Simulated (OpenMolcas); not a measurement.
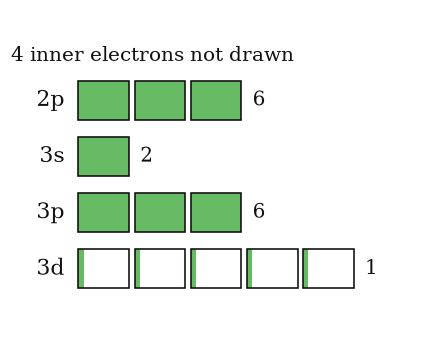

Figure 1. The outer shells of the leading configuration of the lowest level: a box for each of the 2l + 1 orbitals, shaded by the share of the shell that is filled, with the electron count at the right.

**Multiconfigurational calculation, with input and output: V⁴⁺**

V⁴⁺, among 6 point charges of −2 e at 1.86 Å, tetragonal octahedron (D4h), axial distortion 1.03, whose field is part of the energies. Computed at this level: state-averaged CASSCF, active space 1 electron in the shell 3d, basis ANO-RCC-VDZP, DKH2 scalar Hamiltonian, spin-orbit coupling by RASSI with atomic mean-field integrals (OpenMolcas).

### Input file
```
&GATEWAY
Coord
1

V 0.0 0.0 0.0
Basis=ANO-RCC-VDZP
Group=XYZ
NoMove
AngMom=0.0 0.0 0.0
AMFI
XField
3 Angstrom 0
1.860000 0.000000 0.000000 -2.000000
0.000000 1.860000 0.000000 -2.000000
0.000000 0.000000 1.915800 -2.000000
&SEWARD
&RASSCF
FileOrb=start.orb
Symmetry=1
Spin=2
nActEl=1 0 0
Inactive=3 6
Ras2=5 0
CIRoot=5 5 1
SDav=5
CIMx=300
Iter=120 100
PrWF=0.3
OrbListing=Nothing
MaxOrb=0
>>> COPY $Project.JobIph JOB001
&RASSI
NrOfJobIphs=1 5
1 2 3 4 5
IphNames
JOB001
EJob
SpinOrbit
DIPRint=1.0
SOCoupling=1000.0
Subsets=2
Property=9
'ANGMOM' 1 'ANGMOM' 2 'ANGMOM' 3 'MLTPL  1' 1 'MLTPL  1' 2 'MLTPL  1' 3
'AMFI' 1 'AMFI' 2 'AMFI' 3
SOProperty=3
'ANGMOM' 1 'ANGMOM' 2 'ANGMOM' 3
```

The file start.orb holds starting orbitals from an earlier step. A driver script formed the levels outside the program, from RASSI's spin-orbit matrix and the active-space energies, averaged over the components of each term or state.

Command:
```bash
OMP_NUM_THREADS=1 MOLCAS_MEM=1689 MOLCAS_PROJECT=a pymolcas a.inp > a.log  # once for each step of the input, in one work folder
```

### Output (extracts)
```
--- SEWARD ---
Basis set label: V.ANO-RCC...5S4P2D1F.

      Electronic valence basis set:
      ------------------
      Associated Effective Charge  23.000000 au
      Associated Actual Charge     23.000000 au
      Nuclear Model: Point charge

      Shell  nPrim  nBasis  Cartesian Spherical Contaminant
         s      21       5        X
         p      15       4        X
         d      10       2                 X
         f       6       1                 X
                  Relativistic Douglas-Kroll-Hess integrals:
                    - DKH order of Hamiltonian: 2
                    - DKH order of Properties : 0
                  Atomic mean-field integrals
--- RASSCF ---
Wave function specifications:
      -----------------------------

      Number of closed shell electrons          18
      Number of electrons in active shells       1
      Max number of holes in RAS1 space          0
      Max nr of electrons in RAS3 space          0
      Number of inactive orbitals                9
      Number of active orbitals                  5
      Number of secondary orbitals              20
      Spin quantum number                      0.5
      State symmetry                             1
Orbital specifications:
      -----------------------

      Symmetry species                           1   2
                                                ag  au
      Frozen orbitals                            0   0
      Inactive orbitals                          3   6
      Active orbitals                            5   0
      RAS1 orbitals                              0   0
      RAS2 orbitals                              5   0
      RAS3 orbitals                              0   0
      Secondary orbitals                         7  13
      Deleted orbitals                           0   0
      Number of basis functions                 15  19
      Number of CSFs                             5
      Number of root(s) required                 5
      Iter CI   SX   CI       RASSCF       Energy    max ROT     max BLB   max BLB  Level Ln srch  Step   QN
          iter iter root      energy       change     param      element    value   shift minimum  type update
 Nr of preliminary CI iterations:   1
        1   1    7    0  -957.94597330    0.00E+00  -2.53E-01*   5  11 2 -5.32E-01*  0.66   0.00    SX    NO
        2   1    7    0  -958.20301910   -2.57E-01* -6.41E-02    5   8 2  4.57E-02*  0.77   0.00    SX    NO
        3   1    6    0  -958.21176404   -8.74E-03* -1.78E-02    6  12 2  1.38E-02*  0.79   0.00    SX    NO
        4   1    6    0  -958.21250386   -7.40E-04* -5.91E-03    6  12 2  5.45E-03*  0.80   0.00    SX    NO
        5   1    6    0  -958.21257898   -7.51E-05*  2.76E-03    6  12 2  1.83E-03*  0.80   1.47    LS   YES
        6   1    5    0  -958.21258761   -8.63E-06*  4.99E-04    1  10 2  2.09E-04*  0.80   1.01    QN   YES
        7   1    5    0  -958.21258773   -1.29E-07*  2.60E-04    6   9 2 -5.63E-05   0.80   1.52    LS   YES
        8   1    5    0  -958.21258775   -1.71E-08* -2.85E-04    1  10 2 -7.76E-05   0.80   1.00    QN   YES
        9   1    5    0  -958.21258776   -1.18E-08* -4.35E-04    2  11 2 -2.24E-05   0.80   2.22    QN   YES
       10   1    5    0  -958.21258777   -6.70E-09   3.40E-05    3  12 2  1.31E-05   0.80   1.06    QN   YES
      Convergence after 10 iterations
       11   1    5    0  -958.21258777   -1.44E-10   3.40E-05    3  12 2  3.76E-06   0.80   1.06    QN   YES
      Natural orbitals and occupation numbers for root  1
      sym 1:   0.000000   1.000000   0.000000  -0.000000   0.000000
      Natural orbitals and occupation numbers for root  2
      sym 1:   0.000000   0.000000  -0.000000   1.000000   0.000000
      Natural orbitals and occupation numbers for root  3
      sym 1:   1.000000   0.000000  -0.000000  -0.000000   0.000000
::    RASSCF root number  1 Total energy:   -958.22348501
::    RASSCF root number  2 Total energy:   -958.22348501
::    RASSCF root number  3 Total energy:   -958.22007435
::    RASSCF root number  4 Total energy:   -958.20121219
::    RASSCF root number  5 Total energy:   -958.19468230
--- RASSI ---
SPIN-FREE ENERGIES:
  (Shifted by EMIN (a.u.) =       -958.2234850057)

 SF State       Relative EMIN(au)   Rel lowest level(eV)    D:o, cm**(-1)      L_eff

     1             0.0000000000        0.0000000000              0.0000         2.0
     2             0.0000000000        0.0000000000              0.0000         2.0
     3             0.0034106517        0.0928085607            748.5515         2.0
     4             0.0222728197        0.6060742989           4888.3189         2.0
     5             0.0288027057        0.7837615498           6321.4632         2.0
     Dipole printing threshold changed to   1.00000000E+00
Eigenvalues of complex Hamiltonian:
   -----------------------------------
  (Shifted by EMIN (a.u.) =       -958.2234850057)

 SO State       Relative EMIN(au)   Rel lowest level(eV)    D:o, cm**(-1)     J-value

     1            -0.0006147945        0.0000000000              0.0000         1.8
     2            -0.0006147945        0.0000000000              0.0000         1.8
     3             0.0003117705        0.0252131186            203.3575         1.7
     4             0.0003117705        0.0252131186            203.3575         1.7
     5             0.0035690580        0.1138484279            918.2495         1.4
     6             0.0035690580        0.1138484279            918.2495         1.4
     7             0.0223509155        0.6249288060           5040.3907         2.2
     8             0.0223509155        0.6249288060           5040.3907         2.2
     9             0.0288692276        0.8023011137           6470.9949         1.2
    10             0.0288692276        0.8023011137           6470.9949         1.2
Weights of the five most important spin-orbit-free states for each spin-orbit state.

 SO State  Total energy (au)           Spin-free states, spin, and weights
 -------------------------------------------------------------------------------------------------------
    1        -0.000615       2 0.5  0.4983    1 0.5  0.4983    4 0.5  0.0034    5 0.5  0.0000    3 0.5  0.0000
    2        -0.000615       2 0.5  0.4983    1 0.5  0.4983    4 0.5  0.0034    5 0.5  0.0000    3 0.5  0.0000
    3         0.000312       2 0.5  0.4681    1 0.5  0.4681    3 0.5  0.0625    5 0.5  0.0013    4 0.5  0.0000
    4         0.000312       2 0.5  0.4681    1 0.5  0.4681    3 0.5  0.0625    5 0.5  0.0013    4 0.5  0.0000
    5         0.003569       3 0.5  0.9358    2 0.5  0.0315    1 0.5  0.0315    5 0.5  0.0012    4 0.5  0.0000
    6         0.003569       3 0.5  0.9358    2 0.5  0.0315    1 0.5  0.0315    5 0.5  0.0012    4 0.5  0.0000
    7         0.022351       4 0.5  0.9966    2 0.5  0.0017    1 0.5  0.0017    5 0.5  0.0000    3 0.5  0.0000
    8         0.022351       4 0.5  0.9966    2 0.5  0.0017    1 0.5  0.0017    5 0.5  0.0000    3 0.5  0.0000
    9         0.028869       5 0.5  0.9975    3 0.5  0.0018    2 0.5  0.0003    1 0.5  0.0003    4 0.5  0.0000
   10         0.028869       5 0.5  0.9975    3 0.5  0.0018    2 0.5  0.0003    1 0.5  0.0003    4 0.5  0.0000
 -------------------------------------------------------------------------------------------------------
```

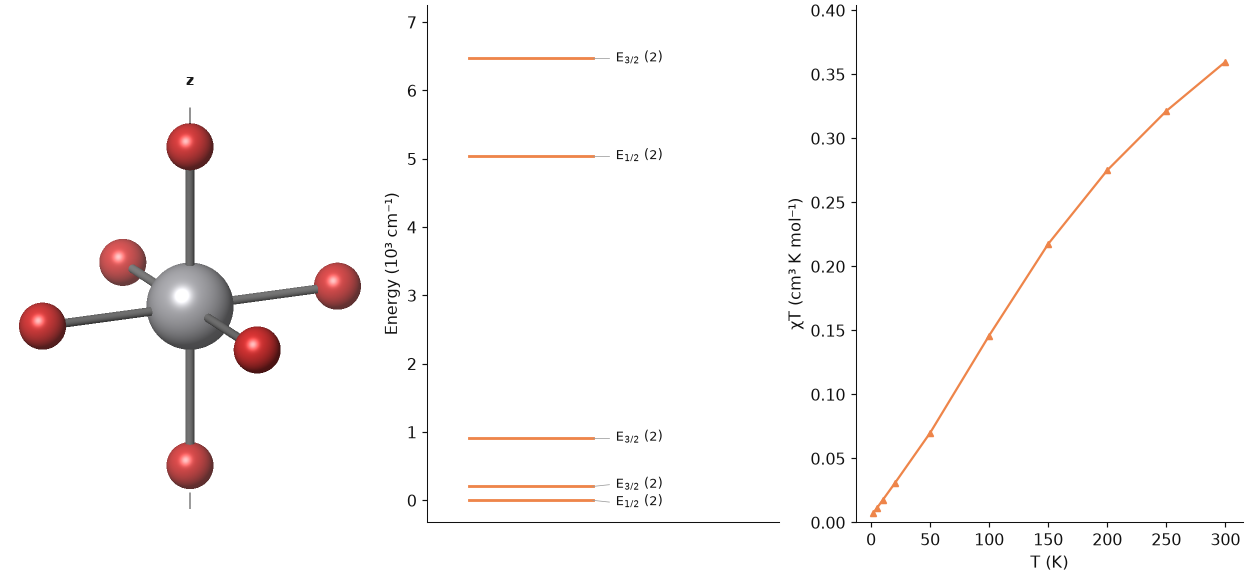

Figure 2. V⁴⁺ (3d) among 6 point charges of −2 e at 1.86 Å, arranged as: tetragonal octahedron (D4h), axial distortion 1.03, with its levels and susceptibility. Labels give the representation in O, Td, D4 or D3 as the site allows (double group for half-integer spin) where it could be assigned and, in brackets, the degeneracy; spin-free states, where drawn, share the zero of the spin-orbit levels. Powder susceptibility by Van Vleck's formula. The ground level is E₁/₂, a Kramers doublet, 100 % from states of spin multiplicity 2. Its principal g values are 0.00, 0.28 and 0.28, easy-plane. The next level lies at 203 cm⁻¹ (E₃/₂). χT is 0.00740 cm³ K mol⁻¹ at 2 K and 0.360 at 300 K, an effective moment of 1.70 μB.

### Results in brief

- outcome: converged
- energy of the lowest spin-free term: −958.22349 hartree
- energy of the lowest spin-orbit level: −958.22410 hartree
- largest spread among components of a term: 0.0 cm⁻¹
- hardware: 1 CPU thread, shared host
- wall time: 2.4 s

### Remarks

Caveats: point charges lack covalency, field too small at true ligand charges.
